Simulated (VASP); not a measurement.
# The band structure of CaF₂, by element

Fluorite (CaF₂) (space group Fm3̄m, No. 225), with a = 5.474 Å. A PBE calculation by VASP (8 × 8 × 8 k-points). The size of the dots shows how much of each state lies on each element, as shares of the weight projected on atoms.

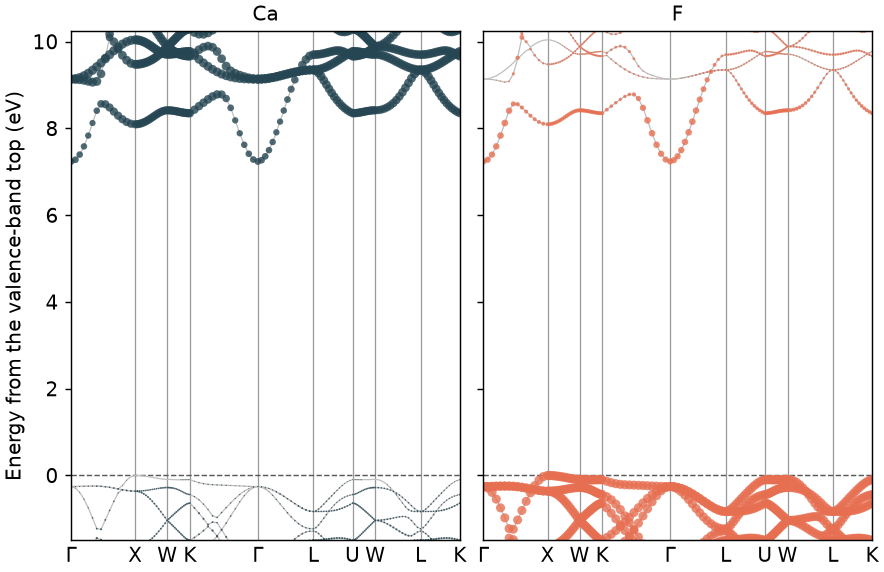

At the valence-band top, at X, nearly all of the weight lies on F. At the conduction-band bottom, at Γ, 55 % of the weight lies on Ca and 45 % on F. On the lines shown, the highest filled state is at X, the lowest empty one at Γ. That makes an indirect gap of 7.24 eV. Vertical transitions start at 7.49 eV, at Γ. PBE as a rule gives too small a gap, so the measured one is probably larger.

Run time: 26 s on 2 MPI ranks of Intel Xeon 6975P-C (Granite Rapids), shared host (VASP, SCF and bands, PBE+D3(BJ), CaF2, 3 atoms, k-mesh 8×8×8, cutoff 520 eV).
